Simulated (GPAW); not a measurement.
# Local fields in the response of AlN

AlN in the cubic space group F4̄3m, with a = 4.368 Å. GPAW computed the response with PBE, in the random-phase approximation with local fields, on a mesh of 16 × 16 × 16 k-points, with Lorentzian lines of 0.24 eV full width, widened afterwards by a Gaussian of 0.37 eV to dampen the ripples of the k-mesh.

An outer field makes the electrons answer unevenly within the cell, and that unevenness acts back on them. Leaving it out gives the dashed curve.

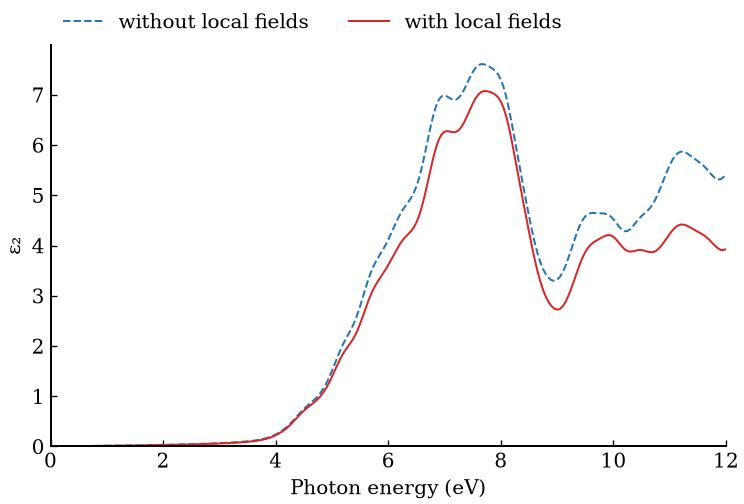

Local fields take the electrons' dielectric constant ε∞ from 4.70 to 4.36, a change of −7.2 %. Over the range shown they shrink the area under ε₂ by 13 %. The tallest peak of ε₂ stays near 7.7 eV while its height goes from 7.61 to 7.08.

Small bumps, above all near the onset, can be left over from the k-mesh. Excitons are missing, so measured absorption is stronger near its onset. The smallest gap of all, 3.29 eV on the mesh, is indirect; the weak absorption that sets in there needs phonons and is missing here. PBE as a rule gives too small gaps, so direct absorption probably starts at a higher energy in the real crystal. AlN normally takes another structure (P6₃mc).

Measured cost of this study's runs, whether or not they are used above (GPAW, PBE, AlN, 2 atoms, cutoff 550 eV), all on 1 thread of Arm Neoverse V2, shared host:

| run | k-mesh | local-field cutoff | wall time |
| --- | --- | --- | --- |
| SCF | 9×9×9 | – | 4.1 s |
| states at fixed density | 16×16×16 | – | 30 s |
| dielectric function | 16×16×16 | 70 eV | 4.8 s |

Each time is that of one step. Some steps read the files of earlier runs, which need not all be listed here.
